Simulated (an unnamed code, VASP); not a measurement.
# Cross-check of CdSe (Cadmoselite) between VASP and the unnamed code, part 2 of 3

Wanted: the spread between two codes on one cell, functional and k mesh.

VASP 6.6.1 and the unnamed code.

So far. Step 3 (VASP: band structure, LDA): The run ends at a pressure of -1.57 GPa, with forces up to 0.047 eV/Å.

**6. VASP: band structure, PBE**

Level of this step: PBE; plane waves and PAW (Cd, Se) (VASP).

Levels along a path test the potential and the projectors away from the mesh points.

Contents of INCAR:

```
SYSTEM = CdSe
PREC = Accurate
ENCUT = 400
EDIFF = 1E-06
NELM = 100
ISMEAR = 0
SIGMA = 0.02
LREAL = .FALSE.
ALGO = Normal
GGA = PE
NBANDS = 32
LORBIT = 11
LWAVE = .FALSE.
LCHARG = .FALSE.
KPAR = 4
NCORE = 2
```

Contents of POSCAR:

```
CdSe
1.0
    4.2990000000      0.0000000000      0.0000000000
   -2.1495000000      3.7230432109      0.0000000000
    0.0000000000      0.0000000000      7.0100000000
Cd Se
2 2
Direct
    0.3333333333      0.6666666667      0.0000000000
    0.6666666667      0.3333333333      0.5000000000
    0.3333333333      0.6666666667      0.3767900000
    0.6666666667      0.3333333333      0.8767900000
```

Contents of KPOINTS:

```
Automatic mesh
0
Gamma
4 4 2
0 0 0
```

Contents of KPOINTS_OPT:

```
Line mode
16
Line-mode
Reciprocal
  0.00000000   0.00000000   0.00000000 GAMMA
  0.50000000   0.00000000   0.00000000 M

  0.50000000   0.00000000   0.00000000 M
  0.33333333   0.33333333   0.00000000 K

  0.33333333   0.33333333   0.00000000 K
  0.00000000   0.00000000   0.00000000 GAMMA

  0.00000000   0.00000000   0.00000000 GAMMA
  0.00000000   0.00000000   0.50000000 A

  0.00000000   0.00000000   0.50000000 A
  0.50000000   0.00000000   0.50000000 L

  0.50000000   0.00000000   0.50000000 L
  0.33333333   0.33333333   0.50000000 H

  0.33333333   0.33333333   0.50000000 H
  0.00000000   0.00000000   0.50000000 A

  0.50000000   0.00000000   0.50000000 L
  0.50000000   0.00000000   0.00000000 M

  0.33333333   0.33333333   0.00000000 K
  0.33333333   0.33333333   0.50000000 H
```

Potentials, in the order of the species: Cd and Se (PBE family, release 64).

Command:

```
$ mpirun -np 8 vasp_std
```

Numbers of over 12 decimals in the logs are rounded to 6 here.

The program printed:

```text
[banner, memory and clock lines left out]
running    8 mpi-ranks, on    1 nodes
[...]
LDA part: xc-table for (Slater+PW92), standard interpolation
 POSCAR, INCAR and KPOINTS ok, starting setup
[...]
entering main loop
       N       E                     dE             d eps       ncg     rms          rms(c)
DAV:   1     0.204618161940E+03    0.20462E+03   -0.14636E+04   520   0.828E+02
DAV:   2    -0.197089795378E+01   -0.20659E+03   -0.19832E+03   600   0.241E+02
DAV:   3    -0.115780837834E+02   -0.96072E+01   -0.95624E+01   616   0.532E+01
DAV:   4    -0.116320371511E+02   -0.53953E-01   -0.53949E-01   560   0.388E+00
[...]
DAV:  12    -0.108606598075E+02   -0.39091E-05   -0.47180E-06   616   0.167E-02    0.856E-03
DAV:  13    -0.108606617189E+02   -0.19114E-05   -0.41501E-06   504   0.118E-02    0.205E-03
DAV:  14    -0.108606618566E+02   -0.13774E-06   -0.12256E-07   424   0.191E-03
   1 F= -.10860662E+02 E0= -.10860662E+02  d E =-.155660E-26
 Start KPOINTS_OPT (optional k-point list driver)
k-point batch [1-8\144]
       N       E                     dE             ncg
DAV:   1     0.296643684218E+03   -0.80146E+03      512
DAV:   2    -0.139387356063E+04   -0.16905E+04      600
DAV:   3    -0.147327856062E+04   -0.79405E+02      576
DAV:   4    -0.147375635147E+04   -0.47779E+00      568
DAV:   5    -0.147375946723E+04   -0.31158E-02      592
DAV:   6    -0.147375951047E+04   -0.43239E-04      576
DAV:   7    -0.147375951135E+04   -0.87916E-06      520
[...]
k-point batch [137-144\144]
       N       E                     dE             ncg
DAV:   1     0.166397755105E+03   -0.81240E+04      512
DAV:   2    -0.149436449249E+04   -0.16608E+04      592
DAV:   3    -0.156869491790E+04   -0.74330E+02      616
DAV:   4    -0.156908357565E+04   -0.38866E+00      584
DAV:   5    -0.156908600290E+04   -0.24272E-02      640
DAV:   6    -0.156908603327E+04   -0.30377E-04      576
DAV:   7    -0.156908603377E+04   -0.49958E-06      576
```

Parts of OUTCAR (step 6):

```text
  Total        2.2392682      2.2392682      1.9070468      0.0000000      0.0000000      0.0000000
  in kB       31.9766639     31.9766639     27.2325556      0.0000000      0.0000000      0.0000000
  external PRESSURE =      30.3952945 kB  Pullay stress =       0.0000000 kB

 POSITION                                       TOTAL-FORCE (eV/Angst)
 -----------------------------------------------------------------------------------
     -0.00000      2.48203      0.00000        -0.000000     -0.000000      0.051886
      2.14950      1.24101      3.50500         0.000000      0.000000      0.051886
     -0.00000      2.48203      2.64130        -0.000000      0.000000     -0.051886
      2.14950      1.24101      6.14630         0.000000      0.000000     -0.051886
 -----------------------------------------------------------------------------------
    total drift:                               -0.000000      0.000000     -0.000296

  FREE ENERGIE OF THE ION-ELECTRON SYSTEM (eV)
  ---------------------------------------------------
  free  energy   TOTEN  =       -10.8606618566 eV

  energy  without entropy=      -10.8606618566  energy(sigma->0) =      -10.86066186

[... 2 parts as in an earlier step ...]

[... 1 further part left out ...]
[key lines of the parts left out:]
E-fermi :   1.1296
```

The run ends at a pressure of 3.04 GPa, with forces up to 0.052 eV/Å.

**7. The unnamed code: band structure, PBE**

The same cell, functional, mesh and smearing now go to the unnamed code, which takes its cutoff from its data sets.

Contents of input.yaml:

```yaml
crystal:
  lattice:
    - [4.299, 0.0, 0.0]
    - [-2.1495, 3.7230432109, 0.0]
    - [0.0, 0.0, 7.01]
  atoms:
    - { symbol: Cd, position: [0.3333333333, 0.6666666667, 0.0] }
    - { symbol: Cd, position: [0.6666666667, 0.3333333333, 0.5] }
    - { symbol: Se, position: [0.3333333333, 0.6666666667, 0.37679] }
    - { symbol: Se, position: [0.6666666667, 0.3333333333, 0.87679] }
hamiltonian:
  xc: pbe
  pseudopotentials: { kind: paw }
kpoints:
  mp_grid: { grid: [4, 4, 2] }
  band_path:
    path:
      - [0.0, 0.0, 0.0]
      - [0.13333, 0.0, 0.0]
      - [0.3, 0.0, 0.0]
      - [0.46667, 0.0, 0.0]
      - [0.46667, 0.06667, 0.0]
      - [0.41111, 0.17778, 0.0]
      - [0.35556, 0.28889, 0.0]
      - [0.28889, 0.28889, 0.0]
      - [0.17778, 0.17778, 0.0]
      - [0.06667, 0.06667, 0.0]
      - [0.0, 0.0, 0.03333]
      - [0.0, 0.0, 0.2]
      - [0.0, 0.0, 0.36667]
      - [0.0, 0.0, 0.5]
      - [0.16667, 0.0, 0.5]
      - [0.3, 0.0, 0.5]
      - [0.46667, 0.0, 0.5]
      - [0.46667, 0.06667, 0.5]
      - [0.41111, 0.17778, 0.5]
      - [0.35556, 0.28889, 0.5]
      - [0.28889, 0.28889, 0.5]
      - [0.17778, 0.17778, 0.5]
      - [0.06667, 0.06667, 0.5]
      - [0.5, 0.0, 0.46667]
      - [0.5, 0.0, 0.3]
      - [0.5, 0.0, 0.13333]
      - [0.33333, 0.33333, 0.0]
      - [0.33333, 0.33333, 0.16667]
      - [0.33333, 0.33333, 0.33333]
      - [0.33333, 0.33333, 0.5]
    npoints: 1
scf:
  occupations: { method: gaussian, width: 0.02 }
  n_extra_bands: 8
output:
  forces: true
  stress: true
  eigenvalues: true
```

Command:

```
$ dft run input.yaml --threads 2 --pin off --max-ram 4608MiB --backend cpu --events-out ev --progress --plain --runs-dir out
```

The program printed:

```text
[...]
Crystal: 4 atoms, lattice volume = 112.198 Å³
Basis set: ecut = 420 eV, 2189 PW (Γ), exchange–correlation on 60×60×96 points (8 copies of the dense FFT grid, shifted against one another)
Bands: 44, of which v1, the nominal top of the filled ones, is band 36 counted from 1 (35 counted from 0)
Symmetry: 12 space group operations
[...]
k-points: 8 of 32
[...]
k-point 0: bands = [... 32 lower, 6.7693, 7.4901, 7.5332, 7.5332, 8.2030, 9.7220, 13.3934, 13.3934, ... 4 higher]
  k-point 1: bands = [... 32 lower, 7.1338, 7.1338, 7.1338, 7.1338, 9.9020, 9.9020, 13.3759, 13.3759, ... 4 higher]
  k-point 2: bands = [... 32 lower, 5.3892, 6.1631, 7.0217, 7.1405, 10.1300, 11.0057, 12.6840, 13.4398, ... 4 higher]
  k-point 7: bands = [... 32 lower, 5.4690, 5.4690, 6.3307, 6.3307, 11.2552, 11.2552, 13.0596, 13.0596, ... 4 higher]
[key lines of the parts left out:]
SCF converged after 6 iterations
Free energy (F): -27449.474565 eV
Fermi energy:    7.868297 eV
P = ⅓ Tr σ = 3.0922 GPa (30.922 kbar)
```

Elapsed: 5 s, on 2 threads of AMD EPYC 7B13 (Zen 3), shared host; peak memory 0.46 GiB; 7.5 s of CPU time.

**8. Side by side**

What differs besides the data sets and the points named for the pairs above, as far as they apply: VASP leaves aspherical gradient terms in its spheres out (LASPH is not set), the unnamed code keeps them. Total energies have different zeros and are not compared.

Both answers:

| quantity | unnamed code | VASP | difference |
| --- | --- | --- | --- |
| pressure (GPa) | 3.09 | 3.04 | +0.05 |
| gap over the path points (eV) | 0.670 | 0.667 | +0.003 |

Forces (eV/Å; atoms numbered as in POSCAR):

| atom | unnamed code x, y, z | VASP x, y, z |
| --- | --- | --- |
| Cd1 | 0.000, 0.000, 0.050 | 0.000, 0.000, 0.052 |
| Cd2 | 0.000, 0.000, 0.050 | 0.000, 0.000, 0.052 |
| Se3 | 0.000, 0.000, -0.050 | 0.000, 0.000, -0.052 |
| Se4 | 0.000, 0.000, -0.050 | 0.000, 0.000, -0.052 |

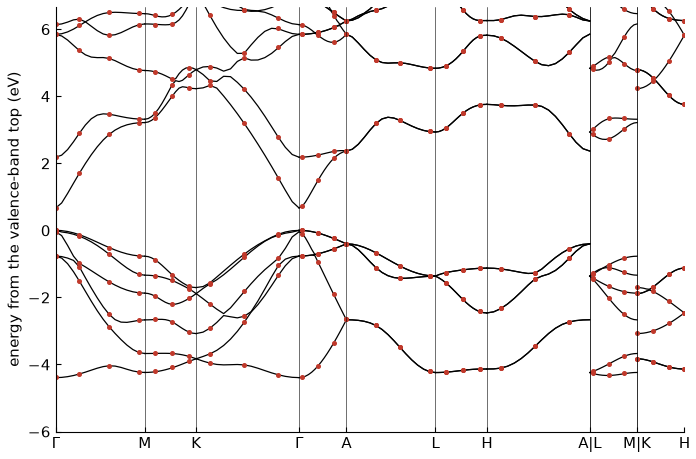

Bands from VASP (lines) and levels from the unnamed code (dots). Dots without a line are higher empty bands that the VASP plot leaves out.

Levels at points of the path, from each program's valence-band top (eV; 4 filled, then empty):

| k (reciprocal lattice) | unnamed code | VASP |
| --- | --- | --- |
| 0.000 0.000 0.000 | -0.76 -0.04 0.00 0.00 0.67 2.19 5.86 | -0.77 -0.04 0.00 0.00 0.67 2.18 5.84 |
| 0.133 0.000 0.000 | -1.09 -0.98 -0.17 -0.13 1.71 2.90 5.37 | -1.09 -0.99 -0.17 -0.13 1.71 2.90 5.36 |
| 0.300 0.000 0.000 | -2.50 -1.53 -0.71 -0.51 2.86 3.47 5.13 | -2.50 -1.54 -0.71 -0.51 2.86 3.46 5.13 |
| 0.467 0.000 0.000 | -2.67 -1.86 -1.30 -0.76 3.21 3.33 4.79 | -2.68 -1.86 -1.31 -0.76 3.21 3.32 4.78 |
| 0.467 0.067 0.000 | -2.65 -1.96 -1.35 -0.88 3.36 3.51 4.74 | -2.66 -1.96 -1.36 -0.88 3.36 3.49 4.73 |
| 0.411 0.178 0.000 | -2.72 -2.20 -1.49 -1.32 4.00 4.35 4.52 | -2.73 -2.21 -1.50 -1.33 4.00 4.34 4.51 |
| 0.356 0.289 0.000 | -3.03 -2.02 -1.75 -1.66 4.26 4.65 4.85 | -3.04 -2.02 -1.75 -1.67 4.25 4.65 4.86 |
| 0.289 0.289 0.000 | -2.91 -2.19 -1.59 -1.56 4.33 4.46 4.88 | -2.92 -2.20 -1.59 -1.57 4.32 4.46 4.89 |
| 0.178 0.178 0.000 | -2.55 -1.82 -0.80 -0.71 3.19 4.21 5.15 | -2.56 -1.83 -0.80 -0.71 3.19 4.21 5.14 |
| 0.067 0.067 0.000 | -1.04 -0.82 -0.14 -0.11 1.55 2.77 5.46 | -1.04 -0.83 -0.14 -0.11 1.55 2.77 5.45 |

The forces differ by 1.4 meV/Å r.m.s., which is 4.6 % of the r.m.s. force of 0.03 eV/Å (both taken over all components). Among the levels compared (up to four filled and three empty ones at each point), filled levels agree within 10 meV and empty ones within 15 meV. The unnamed code's pressure holds a Pulay correction of 0.04 GPa; VASP's holds none.

**9. VASP: band structure, PBE, spin-orbit coupling**

The same path points are solved in both programs, so levels can be compared one by one.

Edit INCAR of step 6 so:

```diff
@@ -10,3 +10,8 @@
 GGA = PE
-NBANDS = 32
+LNONCOLLINEAR = .TRUE.
+MAGMOM = 0 0 0 0 0 0 0 0 0 0 0 0
+NBANDS = 48
+GGA_COMPAT = .FALSE.
+LASPH = .TRUE.
+LSORBIT = .TRUE.
 LORBIT = 11
```

POSCAR is that of step 6.

Contents of KPOINTS:

```
Automatic mesh
0
Gamma
4 4 3
0 0 0
```

KPOINTS_OPT is that of step 6.

Command:

```
$ mpirun -np 8 vasp_ncl
```

The program printed:

```text
[... set-up lines as in an earlier step ...]
 entering main loop
       N       E                     dE             d eps       ncg     rms          rms(c)
DAV:   1     0.217528631251E+03    0.21753E+03   -0.14811E+04  1160   0.110E+03
DAV:   2     0.130421647264E+01   -0.21622E+03   -0.21023E+03  1296   0.306E+02
DAV:   3    -0.116073624346E+02   -0.12912E+02   -0.12842E+02  1360   0.745E+01
DAV:   4    -0.117300904274E+02   -0.12273E+00   -0.12263E+00  1304   0.686E+00
[...]
DAV:  13    -0.109611220096E+02    0.67458E-05   -0.22325E-05  1280   0.370E-02    0.604E-03
DAV:  14    -0.109611230497E+02   -0.10401E-05   -0.54314E-06  1264   0.144E-02    0.354E-03
DAV:  15    -0.109611230830E+02   -0.33323E-07   -0.17377E-07   880   0.382E-03
   1 F= -.10961123E+02 E0= -.10961123E+02  d E =-.503043E-16  mag=    -0.0000     0.0000     0.0000
 Start KPOINTS_OPT (optional k-point list driver)
k-point batch [1-12\144]
       N       E                     dE             ncg
DAV:   1     0.535972646184E+03   -0.20481E+04     1160
DAV:   2    -0.208741366115E+04   -0.26234E+04     1312
DAV:   3    -0.223916300006E+04   -0.15175E+03     1360
DAV:   4    -0.224088222078E+04   -0.17192E+01     1336
DAV:   5    -0.224090342041E+04   -0.21200E-01     1328
DAV:   6    -0.224090388964E+04   -0.46923E-03     1336
DAV:   7    -0.224090390571E+04   -0.16073E-04     1168
DAV:   8    -0.224090390611E+04   -0.40213E-06      952
[...]
k-point batch [133-144\144]
       N       E                     dE             ncg
DAV:   1     0.268786881032E+03   -0.11561E+05     1176
DAV:   2    -0.222236862653E+04   -0.24912E+04     1264
DAV:   3    -0.235655748530E+04   -0.13419E+03     1392
DAV:   4    -0.235776794117E+04   -0.12105E+01     1224
DAV:   5    -0.235777628085E+04   -0.83397E-02     1288
DAV:   6    -0.235777637566E+04   -0.94818E-04     1264
DAV:   7    -0.235777637726E+04   -0.16010E-05     1104
DAV:   8    -0.235777637730E+04   -0.39580E-07      872
```

Parts of OUTCAR (step 9):

```text
  Total        2.2372620      2.2372620      1.9372272      0.0000000      0.0000000      0.0000000
  in kB       31.9480150     31.9480150     27.6635302      0.0000000      0.0000000      0.0000000
  external PRESSURE =      30.5198534 kB  Pullay stress =       0.0000000 kB

 POSITION                                       TOTAL-FORCE (eV/Angst)
 -----------------------------------------------------------------------------------
     -0.00000      2.48203      0.00000        -0.000000      0.000000      0.049599
      2.14950      1.24101      3.50500        -0.000000      0.000000      0.049599
     -0.00000      2.48203      2.64130        -0.000000      0.000000     -0.049599
      2.14950      1.24101      6.14630         0.000000     -0.000000     -0.049599
 -----------------------------------------------------------------------------------
    total drift:                               -0.000000      0.000000     -0.000227

  FREE ENERGIE OF THE ION-ELECTRON SYSTEM (eV)
  ---------------------------------------------------
  free  energy   TOTEN  =       -10.9611230830 eV

  energy  without entropy=      -10.9611230830  energy(sigma->0) =      -10.96112308

 magnetization (x)
# of ion       s       p       d       tot
------------------------------------------
    1        0.000   0.000   0.000   0.000
    2        0.000  -0.000   0.000  -0.000
    3        0.000  -0.000   0.000  -0.000
    4       -0.000   0.000   0.000   0.000
--------------------------------------------------
tot          0.000  -0.000   0.000   0.000

 magnetization (y)
# of ion       s       p       d       tot
------------------------------------------
    1        0.000   0.000   0.000   0.000
    2        0.000  -0.000   0.000  -0.000
    3        0.000   0.000   0.000   0.000
    4        0.000   0.000   0.000   0.000
--------------------------------------------------
tot          0.000  -0.000   0.000  -0.000

 magnetization (z)
# of ion       s       p       d       tot
------------------------------------------
    1        0.000  -0.000   0.000   0.000
    2        0.000  -0.000  -0.000  -0.000
    3       -0.000   0.000   0.000   0.000
    4       -0.000  -0.000   0.000  -0.000
--------------------------------------------------
tot          0.000  -0.000   0.000   0.000

[... 1 part as in an earlier step ...]

[... 2 further parts left out ...]
[key lines of the parts left out:]
E-fermi :   1.2084
```

The run ends at a pressure of 3.05 GPa, with forces up to 0.050 eV/Å.

[end of part 2 of 3]

[Lines on the potential files, build, host, timing and source positions are cut from VASP's logs without a mark.]

[Logs are printed without paths, hosts, clocks, repeated set-up lines and the standing remarks that a program may print on its own settings, such as how far it seeks lower states.]

[Hosts, paths, dates, database ids (printed as entryN), source tags and the programs' standing remarks are cut or masked in the printed files.]
